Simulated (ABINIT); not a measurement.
# BaHI (P4/nmm): a self-consistent loop beyond G0W0, cycle by cycle, part 3 of 3

Wanted: G0W0 and self-consistent gaps of BaHI (P4/nmm), with the cost of the cycles.

ABINIT 10.8.3; LDA and many-body steps on it, plane waves. Known limits of the many-body steps: not at the basis limit; no spin-orbit coupling; coarse k mesh.

So far. Step 11 (evGW, cycle 1): Against G0W0 in ABINIT (2×2×1 mesh, 139 bands, screening to 106.1 eV, Godby-Needs plasmon pole), the gap moves by +0.493 eV. Step 14 (evGW, cycle 2): Against the cycle before, the gap moves by +0.021 eV.

## (15) Screening, 2×2×1 mesh, 139 bands, screening to 106.1 eV

This step: RPA screening on LDA, plane waves, norm-conserving pseudopotentials.

Input file run.abi:

```
acell 3*1.0 Angstrom
rprim 
  4.828000000000 0.000000000000 0.000000000000
  0.000000000000 4.828000000000 0.000000000000
  0.000000000000 0.000000000000 7.867000000000
ntypat 3
znucl 56 1 53
natom 6
typat 1 1 2 2 3 3
xred 
  0.000000000000 0.500000000000 0.190000000000
  0.500000000000 0.000000000000 0.810000000000
  0.000000000000 0.000000000000 0.000000000000
  0.500000000000 0.500000000000 0.000000000000
  0.000000000000 0.500000000000 0.680000000000
  0.500000000000 0.000000000000 0.320000000000
pp_dirpath "pseudos"
pseudos "Ba.upf, H.upf, I.upf"
ecut 31
ngkpt 2 2 1
nshiftk 1
shiftk 0 0 0
kptopt 1
chksymbreak 0
istwfk *1
occopt 1
irdwfk 1
optdriver 3
nband 139
ecuteps 3.9
inclvkb 2
awtr 1
symchi 1
gwcalctyp 10
mbpt_sciss 2.099 eV
nqptdm 1
qptdm 
  0 0 0
indata_prefix "in"
outdata_prefix "out"
tmpdata_prefix "tmp"
```

Started as:

```bash
OMP_NUM_THREADS=1 mpirun -n 4 abinit run.abi > log
```

Numbers of over 12 decimals in the logs are rounded to 6 here.

What it wrote:

```text
.Version 10.8.3 of ABINIT. v10.8.2 released Aug 2026.

 Symmetries : space group P4/n m m (#129); Bravais tP (primitive tetrag.)
[... echo of the input left out ...]
== DATASET  1 ==================================================================
-   mpi_nproc: 4, omp_nthreads: 1 (-1 if OMP is not activated)

--- !DatasetInfo
iteration_state: {dtset: 1, }
dimensions: {natom: 6, nkpt: 3, mband: 139, nsppol: 1, nspinor: 1, nspden: 1, mpw: 10257, }
cutoff_energies: {ecut:  31.0, pawecutdg:  -1.0, }
[...]
[... chi0 elements left out ...]
 For q-point:  0.000010 0.000020 0.000030
  dielectric constant =   3.9926
  dielectric constant without local fields =   4.5579

  Average fulfillment of the sum rule on Im[epsilon] for q-point    1 :     95.01  [%]
[... wings left out ...]
== END DATASET(S) ==============================================================
================================================================================

 -outvars: echo values of variables after computation  --------
           etotal      0.0000000000E+00
            nband         139
             nkpt           3
          spgroup         129
 [... the other variables as echoed above ...]

 Calculation completed.
```

Elapsed: 27 s, on 4 MPI ranks of Arm Neoverse N1, shared host; peak memory 1.1 GiB; 1.8 min of CPU time.

Numbers from this step:

- ε∞ with local fields, on this mesh, along the program's q direction: 3.993
- the same without local fields: 4.558
- plasma frequency: 16.45 eV
- plane waves in the screening matrix: 461

This screening uses the functional's bands under a rigid shift, the mean opening of the cycle before.

## (16) Screening, 2×2×1 mesh, 139 bands, screening to 106.1 eV

This step: RPA screening on LDA from quasiparticle energies, plane waves, norm-conserving pseudopotentials.

Changes to run.abi since step 15:

```diff
@@ -33,7 +33,8 @@
 symchi 1
+irdqps 1
 gwcalctyp 10
-mbpt_sciss 2.099 eV
-nqptdm 1
+nqptdm 2
 qptdm 
-  0 0 0
+  0.5000000000 0.0000000000 0.0000000000
+  0.5000000000 0.5000000000 0.0000000000
 indata_prefix "in"
```

Input file mrgscr.stdin:

```
2
merged
q0_SCR
out_SCR
1
```

Started as:

```bash
OMP_NUM_THREADS=1 mpirun -n 4 abinit run.abi > log; mrgscr < mrgscr.stdin
```

What it wrote:

```text
.Version 10.8.3 of ABINIT. v10.8.2 released Aug 2026.

 Symmetries : space group P4/n m m (#129); Bravais tP (primitive tetrag.)
[... echo of the input left out ...]
== DATASET  1 ==================================================================
-   mpi_nproc: 4, omp_nthreads: 1 (-1 if OMP is not activated)

--- !DatasetInfo
iteration_state: {dtset: 1, }
dimensions: {natom: 6, nkpt: 3, mband: 139, nsppol: 1, nspinor: 1, nspden: 1, mpw: 10257, }
cutoff_energies: {ecut:  31.0, pawecutdg:  -1.0, }
[...]
q-point number  2        q = ( 0.500000, 0.500000, 0.000000) [r.l.u.]
--------------------------------------------------------------------------------
[... chi0 elements left out ...]
  Average fulfillment of the sum rule on Im[epsilon] for q-point    3 :     91.20  [%]

== END DATASET(S) ==============================================================
================================================================================

 -outvars: echo values of variables after computation  --------
           etotal      0.0000000000E+00
            nband         139
             nkpt           3
          spgroup         129
 [... the other variables as echoed above ...]

 Calculation completed.
```

Run time: 12 s. Hardware: 4 MPI ranks; peak memory 0.92 GiB.

Numbers from this step:

* plasma frequency: 16.45 eV
* plane waves in the screening matrix: 461

This screening reads the quasiparticle levels of the cycle before.

## (17) evGW, cycle 3

This step: evGW on LDA, plane waves, norm-conserving pseudopotentials.

Changes to run.abi since step 16:

```diff
@@ -27,14 +27,20 @@
 irdwfk 1
-optdriver 3
+optdriver 4
 nband 139
-ecuteps 3.9
-inclvkb 2
-awtr 1
-symchi 1
-irdqps 1
 gwcalctyp 10
-nqptdm 2
-qptdm 
+ecutsigx 31
+symsigma 1
+nkptgw 3
+kptgw 
+  0.0000000000 0.0000000000 0.0000000000
   0.5000000000 0.0000000000 0.0000000000
   0.5000000000 0.5000000000 0.0000000000
+bdgw 
+  11 22
+  11 22
+  11 22
+ecuteps 3.9
+irdscr 1
+ppmodel 1
+irdqps 1
 indata_prefix "in"
```

Started as:

```bash
OMP_NUM_THREADS=1 mpirun -n 4 abinit run.abi > log
```

What it wrote:

```text
.Version 10.8.3 of ABINIT. v10.8.2 released Aug 2026.

 Symmetries : space group P4/n m m (#129); Bravais tP (primitive tetrag.)
[... echo of the input left out ...]
== DATASET  1 ==================================================================
-   mpi_nproc: 4, omp_nthreads: 1 (-1 if OMP is not activated)

--- !DatasetInfo
iteration_state: {dtset: 1, }
dimensions: {natom: 6, nkpt: 3, mband: 139, nsppol: 1, nspinor: 1, nspden: 1, mpw: 10257, }
cutoff_energies: {ecut:  31.0, pawecutdg:  -1.0, }
[...]
Convergence of QP corrections
 >>>>> For spin  1 <<<<<
.  kptgw no:  1; Maximum DeltaE = (   0.000   0.000) for band index:  1
.  kptgw no:  2; Maximum DeltaE = (  -0.001   0.000) for band index:  1
.  kptgw no:  3; Maximum DeltaE = (  -0.001   0.000) for band index: 11

== END DATASET(S) ==============================================================
================================================================================

 -outvars: echo values of variables after computation  --------
           etotal      0.0000000000E+00
            nband         139
             nkpt           3
          spgroup         129
 [... the other variables as echoed above ...]

 Calculation completed.
```

It took 83 s on 4 MPI ranks; peak memory 1.3 GiB; 5.5 min of CPU time.

Numbers from this step:

- quasiparticle gap on the points computed: 4.967 eV
- gap of the density functional on the mesh: 2.962 eV
- k of the valence top: 0.5, 0, 0
- k of the conduction bottom: 0, 0, 0
- least direct quasiparticle gap on the computed points: 5.545 eV

Against the cycle before, the gap moves by +0.002 eV.

## (18) Side by side

Times are wall times on 4 MPI ranks of Arm Neoverse N1, shared host, good to a factor of about two. A run's time includes the screening step that it read.

| run | mesh | bands | screening cutoff (eV) | DFT gap (eV) | gap on the mesh (eV) | direct (eV) | ε∞ used | time |
| --- | --- | --- | --- | --- | --- | --- | --- | --- |
| G0W0 | 2×2×1 | 139 | 106.1 | 2.962 | 4.451 | 5.037 | 5.01 | 60 s |
| evGW0, cycle 1 | 2×2×1 | 139 | 106.1 | 2.962 | 4.827 | 5.408 | 5.01 | 2 min |
| evGW0, cycle 2 | 2×2×1 | 139 | 106.1 | 2.962 | 4.638 | 5.219 | 5.01 | 2 min |
| evGW0, cycle 3 | 2×2×1 | 139 | 106.1 | 2.962 | 4.658 | 5.240 | 5.01 | 2 min |
| evGW0, cycle 4 | 2×2×1 | 139 | 106.1 | 2.962 | 4.656 | 5.238 | 5.01 | 2 min |
| evGW, cycle 1 | 2×2×1 | 139 | 106.1 | 2.962 | 4.944 | 5.524 | 4.11 | 2 min |
| evGW, cycle 2 | 2×2×1 | 139 | 106.1 | 2.962 | 4.965 | 5.543 | 4.00 | 2 min |
| evGW, cycle 3 | 2×2×1 | 139 | 106.1 | 2.962 | 4.967 | 5.545 | 3.99 | 2 min |

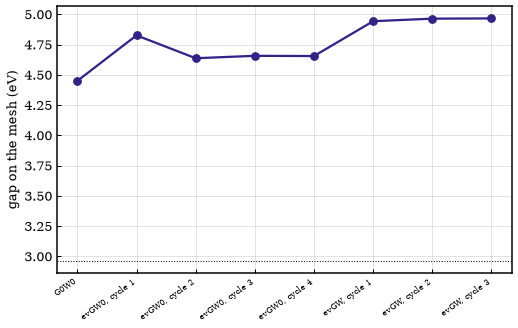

The gap through the cycles; the dotted line is the starting gap.

## (19) Results

| Quantity | Value |
| --- | --- |
| G0W0 | 4.451 eV |
| evGW0, cycle 1 | 4.827 eV |
| evGW0, cycle 2 | 4.638 eV |
| evGW0, cycle 3 | 4.658 eV |
| evGW0, cycle 4 | 4.656 eV |
| evGW, cycle 1 | 4.944 eV |
| evGW, cycle 2 | 4.965 eV |
| evGW, cycle 3 | 4.967 eV |
| known limits | not at the basis limit; no spin-orbit coupling; coarse k mesh |

Only the bands that the input lists are updated; the others, empty or deep, keep the functional's energies or take a rigid shift. The evGW loop starts from the last levels of evGW0, so its cycles and time come on top of those. evGW0 ends at 4.66 eV, +0.21 eV from G0W0, after 4 cycles that took 5.5 min beside the first screening; the last moved the gap by 0.002 eV. evGW ends at 4.97 eV, +0.52 eV from G0W0, after 3 cycles that took 6.1 min beside the first screening; the last moved the gap by 0.002 eV. The first cycle of evGW0 takes the full correction, without the factor Z, so it overshoots the one-shot value. Bands and cutoff are finite, so the gap is not at the basis limit. The miss can reach some tenths of an eV and take either sign; the mesh is an error of its own. In the G0W0 runs levels were corrected at 2 k points alone, so a gap called «on the mesh» is the least over those, and an edge elsewhere would be missed. A denser mesh or path gives a starting gap of 2.17 eV: the GW mesh misses a band edge, so its gaps are not the fundamental one. The 2×2×1 mesh is coarse for this cell, which bears on the long-range parts of exchange and screening. In the updated screening the q = 0 part is built from Kohn-Sham bands under a rigid shift, the other q from the quasiparticle levels. The many-body steps are scalar-relativistic: spin-orbit coupling is not in them.

[Paths, hosts, dates, memory and timing lines, banners, echoed tables and standing remarks are left out of the program output.]

[Logs are printed without paths, hosts, clocks, repeated set-up lines and the standing remarks that a program may print on its own settings, such as how far it seeks lower states.]

[Runs of the session that timed out or met a known fault of the program may be left out.]

[Hosts, paths, dates, database ids (printed as entryN), source tags and the programs' standing remarks are cut or masked in the printed files.]

[G0W0 gaps are taken among the corrected bands and points alone; a level outside them can change the order at an edge.]

[Where the unnamed code stands beside ABINIT at settings called matched, ABINIT's density can come from a denser mesh and the files from another edition; pairs whose starting gaps differed by over 0.03 eV were left out, so agreement reads better than it is.]
